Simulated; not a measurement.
## Single-point calculation, with input and output: Na

- system: Na (2 atoms in the cell)
- method: DFT LDA, scalar-relativistic, plane waves, PAW, no spin polarisation

The structure derives from an entry of the Crystallography Open Database. Figures and captions count atoms from 1; the log counts them from 0 in places.

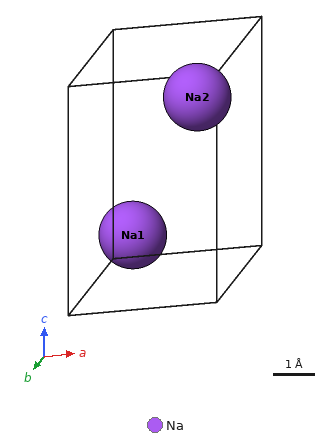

*The structure (spheres-only view of the cell of the calculation, seen at an oblique angle; atoms are numbered from 1 in the order of the input).*

## Results in brief

- outcome: converged
- space group (tolerance 0.01 Å): P6₃/mmc (194)
- electrons treated: 18
- free energy: −2933.1967 eV
- Fermi energy: 1.378 eV
- gap on the k-point mesh: none (metallic)
- pressure: −0.91 GPa
- largest force (length of the vector): under 0.001 eV/Å
- hardware: 1 thread of an x86-64 CPU, shared host
- wall time: 1.1 s
- peak memory: 0.33 GiB

## Input
```yaml
crystal:
  lattice:
    - [3.7670009976, 0.0, 0.0]
    - [-1.8835004988, 3.26231856, 0.0]
    - [0.0, 0.0, 6.154]
  atoms:
    - { symbol: Na, position: [0.3333333333, 0.6666666667, 0.25] }
    - { symbol: Na, position: [0.6666666667, 0.3333333333, 0.75] }
basis:
  ecutwfc: 420
kpoints:
  mp_grid: { grid: [6, 6, 4] }
hamiltonian:
  xc: lda
scf:
  occupations: { method: gaussian, width: 0.1 }
output:
  forces: true
  stress: true
  eigenvalues: true
```

Launched with:
```bash
dft run input.yaml --threads 1 --pin off --max-ram 1228MiB --backend cpu --events-out ev --progress --plain --runs-dir out
```

## Output
```
Engine: dft, x86_64-unknown-linux-gnu
Pseudopotentials: kind: paw
Pseudopotential: Na, paw, valence charge 9, recommended cutoff 420 eV (normal), Na.paw
Functional definition: SPW92
  exchange = slater_x
  correlation = pw_c
Crystal: 2 atoms, lattice volume = 75.627 Å³
Basis set: ecut = 420 eV, 1473 PW (Γ)
Bands: 13, of which v1, the nominal top of the filled ones, is band 9 counted from 1 (8 counted from 0)
Symmetry: 24 space group operations
Space group: P63/mmc (ITA 194), of the structure as read, at distance tolerance 4.2e-5 Å
k-points: 21 of 144
Non-local potential: Na, projectors of the file, l = 0: 3, l = 1: 2, l = 2: 1
PAW form: soft (Blöchl's): semilocal exchange-correlation on the pseudo side does not see the compensation charge
PAW frozen core: Na, regenerated for the run's functional, and the local potential with it (the file was generated under x = pbe(κ = 0.804, μ = 0.2195149727645171), c = pbe(β = 0.06672455060314922))
PAW one-centre angular grid: Na, 110 points (default); XC on 64 Gauss nodes
Initial density: superposition of atomic densities (neutral atoms: chi_scale 0, normalization atom), corrected by the library's trained network
Initial wavefunctions: pseudopotential atomic-orbital guess
Functional: x = slater, c = lda
SCF iter   1: F=—  HF=-2933.203936 eV  |F-HF|=—  |Δ(HF+E_count)|=         —  Δρ=5.03e-3  dr2=7.96e-3  ethr=1.77e-3  ⟨swp⟩=4.5  Hψ=1400  notcnv=0
preconditioner: auto → none  [insulator: Δε(μ)=0.404 eV  Ē_g=4.786 eV  σ=0.100 eV  W_gap=0.96  n_scr=10 (ndim 8)  ℏωp=6.0 eV  f_vac=0.000  D(μ)=0.42/eV (n_scr^D=0)  ε∞_Penn≈2.6]
SCF iter   2: F=—  HF=-2933.196734 eV  |F-HF|=—  |Δ(HF+E_count)|=   7.20e-3  Δρ=7.78e-4  dr2=2.33e-4  ethr=4.42e-5  ⟨swp⟩=2.0  Hψ=614  notcnv=0
SCF iter   3: F=—  HF=-2933.196705 eV  |F-HF|=—  |Δ(HF+E_count)|=   2.85e-5  Δρ=1.13e-4  dr2=1.62e-5  ethr=1.29e-6  ⟨swp⟩=2.0  Hψ=449  notcnv=0  defer=1
SCF iter   4: F=—  HF=-2933.196723 eV  |F-HF|=—  |Δ(HF+E_count)|=   1.74e-5  Δρ=3.36e-5  dr2=3.53e-7  ethr=8.99e-8  ⟨swp⟩=2.2  Hψ=455  notcnv=0  defer=1
iter 5 did not close the SCF: its close was put off for the readings that it lacked (scf_convergence_deferred on its scf_iter line)
SCF iter   5: F=-2933.196723 eV  HF=-2933.196723 eV  |F-HF|=1.31e-10  |Δ(HF+E_count)|=   3.02e-7  Δρ=9.87e-7  dr2=2.13e-10  ethr=1.96e-9  ⟨swp⟩=2.0  Hψ=435  notcnv=0  defer=1
SCF iter   6: F=-2933.196723 eV  HF=-2933.196723 eV  |F-HF|=2.41e-11  |Δ(HF+E_count)|=  1.61e-10  Δρ=2.36e-7  dr2=1.72e-11  ethr=1.18e-12  ⟨swp⟩=2.3  Hψ=971  notcnv=0
SCF 1 converged in 6 iterations: F = -2933.196723 eV  dr2 = 1.72e-11
  greatest PAW one-centre occupation: 0.999 electrons in one spin orbital (limit 2), on the Na atom at site 1 (counted from 0), in its partial waves of l = 0
SCF converged after 6 iterations
Free energy (F): -2933.196723 eV
Harris-Foulkes:  -2933.196723 eV  (|F-HF|=2.41e-11)
Internal energy: -2933.194621 eV  (E = F + TS)
E sigma→0 (E₀):  -2933.195672 eV
Entropy (-TS):   -0.002102 eV (-1.051 meV/atom)
Fermi energy:    1.377682 eV
--- Per-component energies (eV) ---
  E_band       = -485.674806
  E_kinetic    = 239.906679
  E_local      = -2897.207060  (includes V_loc(G=0)·N_el)
  E_nonlocal   = 233.168469
  E_hartree    = 1058.139476
  E_xc         = -74.485948
  E_vxc        = -96.916787  (∫ρ·V_xc dr)
  E_paw        = -489.362307  (= ΣΔE_a)
  E_vpaw       = -80.905240  (= ΣTr[D̂ρ^β])
  E_aug_tail   = -0.000026  (compensation charges beyond the density's cutoff)
  E_ewald      = -1003.635684
  E_core_change = 0.281780  (= ΣΔE_core)
  E_smearing   = -0.002102  (= −TS)
  E_closure    = 0.000000  (closes the sum)
  Σ components = -2933.196723   (vs F -2933.196723, Δ=0.00e0)
--- Forces (eV/Å), atoms counted from 1 ---
  atom   1  Na     0.00000000    -0.00000000     0.00000000
  atom   2  Na    -0.00000000     0.00000000     0.00000000
  max |Σ_I F_I| component: 1.45e-19 eV/Å
--- Stress (GPa, compression-positive) ---
       -0.651341      -0.000000      -0.000000
        0.000000      -0.651341      -0.000000
       -0.000000      -0.000000      -1.425544
  P = ⅓ Tr σ = -0.9094 GPa (-9.094 kbar)
--- Band table (eV; the first three rows and the last of 21) ---
  k-point 0: bands = ["-51.0022", "-51.0005", "-23.5268", "-23.4975", "-23.4975", "-23.4938", "-23.4928", "-23.4928", "-1.7531", "2.0639", "2.3765", "11.3304", "11.3304"]
  k-point 1: bands = ["-51.0020", "-51.0007", "-23.5220", "-23.4986", "-23.4968", "-23.4968", "-23.4935", "-23.4935", "-1.4975", "0.5058", "4.3705", "9.8188", "11.5218"]
  k-point 2: bands = ["-51.0013", "-51.0013", "-23.5103", "-23.5103", "-23.4951", "-23.4951", "-23.4951", "-23.4951", "-0.7378", "-0.7378", "6.9211", "6.9211", "11.9107"]
  k-point 20: bands = ["-51.0000", "-51.0000", "-23.5195", "-23.5195", "-23.5126", "-23.5126", "-23.4998", "-23.4998", "3.5436", "3.5436", "3.7394", "3.7394", "4.4639"]
```

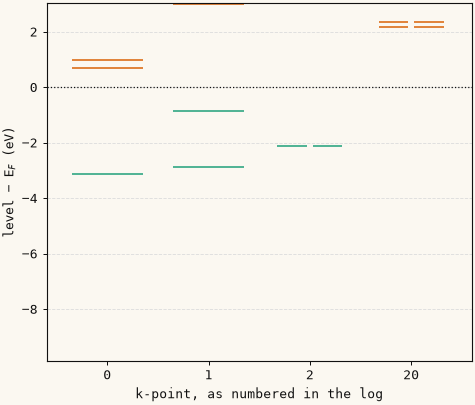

*Kohn–Sham levels near the Fermi level (dotted) at the few k-points that the log prints; levels within 0.02 eV of each other stand side by side.*

The system is metallic on the full mesh.
